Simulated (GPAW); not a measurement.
**F K ELNES/XANES of CaF2 (Fluorite, Fm-3m) from DFT**

How does the F K edge of CaF2 (Fluorite, Fm-3m) move when the bonds are compressed or stretched?

Calculated with GPAW 26.7.0; X-ray absorption from dipole matrix elements to empty bands, plane-wave PAW PBE.

### 1. The starting structure

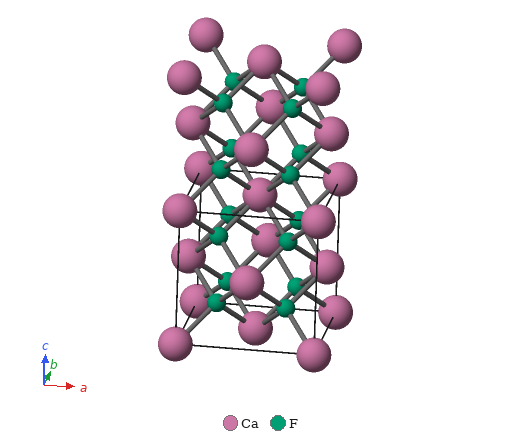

The starting structure, seen slightly off an axis (calcium pink, fluorine teal). 1×1×2 cells are drawn. This picture shows the conventional cell, with its axes. Some periodic images of atoms are drawn too.

### 2. Ground state of the crystal

A plain self-consistent run shows whether there is a gap, which decides the set-up of the core-hole run.

File scf.py:

```python
import numpy as np
from ase import Atoms
from ase.parallel import parprint, paropen
from gpaw import GPAW, PW, FermiDirac, Mixer, MixerDif, setup_paths
from gpaw.test import gen
setup_paths.insert(0, '.')
gen('F', name='nch1s', xcname='PBE', corehole=(1, 0, 0), write_xml=True)
from gpaw.mpi import world
world.barrier()

atoms = Atoms('CaF2',
    cell=[[0, 2.731, 2.731],
     [2.731, 0, 2.731],
     [2.731, 2.731, 0]],
    scaled_positions=[[0, 0, 0],
     [0.75, 0.75, 0.75],
     [0.25, 0.25, 0.25]],
    pbc=True)
atoms.calc = calc = GPAW(legacy_gpaw=True, mode=PW(500), xc='PBE', setups={1: 'nch1s'},
    kpts={'size': (8, 8, 8), 'gamma': True}, occupations=FermiDirac(0.05),
    charge=0, mixer=Mixer(0.1, 5, 50), maxiter=150,
    convergence={'density': 0.0001}, txt='scf.txt')
energy = atoms.get_potential_energy() + calc.get_reference_energy()
ef = calc.get_fermi_level()
out = dict(energy=energy, fermi=ef, forces=atoms.get_forces().tolist())
parprint(f'all-electron energy {energy:.4f} eV, Fermi level {ef:.4f} eV')
ev = np.array([[calc.get_eigenvalues(k, s) for k in range(len(calc.get_ibz_k_points()))] for s in range(calc.get_number_of_spins())])
out['homo'], out['lumo'], out['counts'] = ev[ev < ef].max(), ev[ev > ef].min(), sorted(set((ev < ef).sum((0, 2)).tolist()))
out['filled'] = (ev[:, 0] < ef).sum(1).tolist()
import json
with paropen('out.json', 'w') as f:
    json.dump(out, f)
```

Launch:

```
> OMP_NUM_THREADS=1 mpirun -n 2 gpaw python scf.py
```

Numbers of over 12 decimals in the logs are rounded to 6 here.

Log:

```text
Input parameters:
  convergence: {density: 0.0001}
  kpts: {gamma: True,
         size: (8, 8, 8)}
  maxiter: 150
  mixer: {backend: pulay,
          beta: 0.1,
          method: separate,
          nmaxold: 5,
          weight: 50}
  mode: {ecut: 500.0,
         name: pw}
  occupations: {fixmagmom: False,
                name: fermi-dirac,
                width: 0.05}
  setups: {1: nch1s}
  xc: PBE

Initialize ...

[... PAW data sets ...]

Reference energy: -23939.030944  # eV

Spin-paired calculation

[... convergence settings ...]
Symmetries present (total): 24
  [... symmetry matrices ...]

512 k-points: 8 x 8 x 8 Monkhorst-Pack grid + [1/16,1/16,1/16]
29 k-points in the irreducible part of the Brillouin zone
       k-points in crystal coordinates                weights
   0:     0.00000000    0.00000000    0.00000000          1/512
   1:     0.12500000    0.12500000    0.00000000          6/512
   2:     0.12500000    0.12500000    0.12500000          8/512
   3:     0.25000000    0.12500000    0.12500000         12/512
   4:     0.25000000    0.25000000    0.00000000          6/512
   5:     0.25000000    0.25000000    0.12500000         24/512
   6:     0.25000000    0.25000000    0.25000000          8/512
   7:     0.37500000    0.25000000   -0.37500000         24/512
   8:     0.37500000    0.25000000    0.12500000         24/512
   9:     0.37500000    0.25000000    0.25000000         24/512
          ...
  28:     0.50000000    0.50000000    0.50000000          4/512

Wave functions: Plane wave expansion
  Cutoff energy: 500.000 eV
  Number of coefficients (min, max): 1007, 1056
  Pulay-stress correction: 0.000000 eV/Ang^3 (de/decut=0.000000)
  Using FFTW library
  Wavefunction extrapolation:
    Improved wavefunction reuse through dual PAW basis

Occupation numbers: Fermi-Dirac:
  width: 0.0500  # eV

Eigensolver
   Davidson(niter=2)

Densities:
  Coarse grid: 20*20*20 grid
  Fine grid: 40*40*40 grid
  Total Charge: 0.000000

Density mixing:
  Method: separate
  Backend: pulay
  Linear mixing parameter: 0.1
  old densities: 5
  Width of damping distribution: 1.1
  Damping of long wavelength oscillations: 50

[... Hamiltonian set-up ...]
Number of atoms: 3
Number of atomic orbitals: 13
Number of bands in calculation: 13
Number of valence electrons: 24
Bands to converge: occupied

... initialized

Initializing position-dependent things.

Density initialized from atomic densities
Creating initial wave functions:
  13 bands from LCAO basis set

                    F

           F

       Ca

Atomic positions and initial magnetic moments

Positions:
   0 Ca     0.000000    0.000000    0.000000    ( 0.0000,  0.0000,  0.0000)
   1 F      4.096500    4.096500    4.096500    ( 0.0000,  0.0000,  0.0000)
   2 F      1.365500    1.365500    1.365500    ( 0.0000,  0.0000,  0.0000)

Unit cell:
           periodic     x           y           z      points  spacing
  1. axis:    yes    0.000000    2.731000    2.731000    20     0.1577
  2. axis:    yes    2.731000    0.000000    2.731000    20     0.1577
  3. axis:    yes    2.731000    2.731000    0.000000    20     0.1577

  Lengths:   3.862217   3.862217   3.862217
  Angles:   60.000000  60.000000  60.000000

Effective grid spacing dv^(1/3) = 0.1720

iter:   1   -17.840826
iter:   2   -17.432929   -0.89  -1.18
iter:   3   -17.050191   -0.55  -1.28
iter:   4   -17.246867   -0.81  -1.49
iter:   5   -17.112534   -1.38  -1.75
iter:   6   -17.114256   -2.47  -2.59
iter:   7   -17.115826c  -3.14  -2.83
iter:   8   -17.114340c  -3.39  -2.69
iter:   9   -17.114324c  -4.15  -3.23
iter:  10   -17.114330c  -5.92  -3.51
iter:  11   -17.114392c  -4.08  -3.52
iter:  12   -17.114330c  -5.30  -3.45
iter:  13   -17.114356c  -5.48  -3.88
iter:  14   -17.114322c  -4.95  -3.61
iter:  15   -17.114326c  -7.22  -4.11c
iter:  16   -17.114322c  -5.48  -4.06c
iter:  17   -17.114332c  -5.21  -4.11c
iter:  18   -17.114322c  -5.75  -3.88
iter:  19   -17.114322c  -5.93  -4.42c
iter:  20   -17.114322c  -7.73c -5.07c

Converged after 20 iterations.

Dipole moment: (-0.000000, -0.000000, -0.000000) |e|*Ang

Energy contributions relative to reference atoms: (reference = -23939.030944)

Kinetic:        +20.367152
Potential:      -18.578251
External:        +0.000000
XC:             -18.787741
Entropy (-ST):   -0.000000
Local:           -0.115481
SIC:             +0.000000
--------------------------
Free energy:    -17.114322
Extrapolated:   -17.114322

Showing only first 2 kpts
 Kpt  Band  Eigenvalues  Occupancy
  0    10      0.71747    2.00000
  0    11      0.71747    2.00000
  0    12      8.24353    0.00000

  1    10      0.72482    2.00000
  1    11      0.72566    2.00000
  1    12      8.77575    0.00000

Fermi level: 3.13287

Gap: 7.283 eV
Transition (v -> c):
  (s=0, k=24, n=11, [0.50, 0.50, 0.00]) -> (s=0, k=0, n=12, [0.00, 0.00, 0.00])
Direct/indirect transitions are different
Direct gap: 7.526 eV
Transition at: (s=0, k=0, n=11, [0.00, 0.00, 0.00])

Forces in eV/Ang:
  0 Ca    0.00000    0.00000    0.00000
  1 F     0.00000    0.00000    0.00000
  2 F    -0.00000    0.00000   -0.00000
Scalar-relativistic atomic PBE calculation for F (Fluorine, Z=9)
Core hole in 1s state (1s occupation: 2.0)
300 radial gridpoints.
|------------------------------------------------|
|------------------------------------------------|
[... the atom generator's iteration count ...]

Energy contributions:
-------------------------
Kinetic:      +99.650231
XC:           -10.213739
Potential:   -189.177126
-------------------------
Total:        -99.740635

state      eigenvalue         ekin         rmax
-----------------------------------------------
1s^2.0 :   -24.376589    37.227293        0.114
2s^2.0 :    -1.098729     4.184364        0.764
2p^5.0 :    -0.408283     3.365383        0.707
-----------------------------------------------
(units: Bohr and Hartree)

Generating PAW setup
Kinetic energy of the core from tauc = 74.529793
Cutoffs:
rc(s)=1.200
rc(p)=1.200
rc(d)=1.200
rc(vbar)=1.080
rc(comp)=1.200
rc(nct)=1.200

Kinetic energy of the core states: 74.454586
Charge: 0.0
Core electrons: 2.0
Valence electrons: 7.0
Pseudo-core charge: 0.000368
Shape function alpha=6.944
Pseudo-electron charge 6.025586
state    eigenvalue         norm
--------------------------------
2s(2) :    -1.098729     1.064204
*s    :    -0.098729
2p(5) :    -0.408283     0.779362
*p    :     0.591717
*d    :     0.000000
--------------------------------

Diagonalizing with gridspacing h=0.050

state   all-electron     PAW
-------------------------------
2s:      -1.098729    -1.100423
2p:      -0.408283    -0.410405
*d:                    0.052031
*f:                    0.079032
-------------------------------
all-electron energy -23956.1453 eV, Fermi level 3.1329 eV
```

It took 5.7 s on 2 MPI ranks of Arm Neoverse V2, shared host; peak memory 0.19 GiB.

The mesh shows a gap of 7.28 eV, so the hole is first treated in a charged cell, without the excited electron.

### 3. Supercell without a hole, the energy reference

The photon energy needs a difference of total energies, so the cell and mesh of the coming hole run are first run without a hole.

scf.py: that of step 2 with these lines changed.

```diff
@@ -10,12 +10,21 @@
 
-atoms = Atoms('CaF2',
-    cell=[[0, 2.731, 2.731],
-     [2.731, 0, 2.731],
-     [2.731, 2.731, 0]],
+atoms = Atoms('Ca4F8',
+    cell=[[0, -5.462, 0],
+     [-5.462, 0, 0],
+     [0, 0, -5.462]],
     scaled_positions=[[0, 0, 0],
+     [0.5, 0, 0.5],
+     [0, 0.5, 0.5],
+     [0.5, 0.5, 0],
+     [0.25, 0.25, 0.25],
+     [0.75, 0.25, 0.75],
+     [0.25, 0.75, 0.75],
+     [0.75, 0.75, 0.25],
      [0.75, 0.75, 0.75],
-     [0.25, 0.25, 0.25]],
+     [0.25, 0.75, 0.25],
+     [0.75, 0.25, 0.25],
+     [0.25, 0.25, 0.75]],
     pbc=True)
-atoms.calc = calc = GPAW(legacy_gpaw=True, mode=PW(500), xc='PBE', setups={1: 'nch1s'},
-    kpts={'size': (8, 8, 8), 'gamma': True}, occupations=FermiDirac(0.05),
+atoms.calc = calc = GPAW(legacy_gpaw=True, mode=PW(500), xc='PBE', setups={4: 'nch1s'},
+    kpts={'size': (4, 4, 4), 'gamma': True}, occupations=FermiDirac(0.02),
     charge=0, mixer=Mixer(0.1, 5, 50), maxiter=150,
```

Log:

```text
Input parameters:
  convergence: {density: 0.0001}
  kpts: {gamma: True,
         size: (4, 4, 4)}
  maxiter: 150
  mixer: {backend: pulay,
          beta: 0.1,
          method: separate,
          nmaxold: 5,
          weight: 50}
  mode: {ecut: 500.0,
         name: pw}
  occupations: {fixmagmom: False,
                name: fermi-dirac,
                width: 0.02}
  setups: {4: nch1s}
  xc: PBE

Initialize ...

[...]
--------------------------------
2s(2) :    -1.098729     1.064204
*s    :    -0.098729
2p(5) :    -0.408283     0.779362
*p    :     0.591717
*d    :     0.000000
--------------------------------

Diagonalizing with gridspacing h=0.050

state   all-electron     PAW
-------------------------------
2s:      -1.098729    -1.100423
2p:      -0.408283    -0.410405
*d:                    0.052031
*f:                    0.079032
-------------------------------
all-electron energy -95824.5463 eV, Fermi level 3.1312 eV
[key lines of the parts left out:]
Converged after 19 iterations.
Dipole moment: (-0.000000, -0.000000, -0.000000) |e|*Ang
Free energy:    -68.422916
Fermi level: 3.13123
```

It took 40 s on 2 MPI ranks; peak memory 0.28 GiB.

Reference energy: -95824.546 eV with the cores included.

(Part 1 of 3 ends here.)

[Banner, clock and machine lines of the logs are left out without a mark of their own.]

[Logs are printed without paths, hosts, clocks, repeated set-up lines and the standing remarks that a program may print on its own settings, such as how far it seeks lower states.]

[Hosts, paths, dates, database ids (printed as entryN), source tags and the programs' standing remarks are cut or masked in the printed files.]

[Lists of maxima count a maximum above −3 eV only where it reaches 4 % of the highest in the window and stands out from its surroundings by 2 % of it (1.5 % where it reaches 55 %); shoulders and weaker maxima are passed over, and of the rest the first, up to two pre-edge ones and the few strongest are named.]
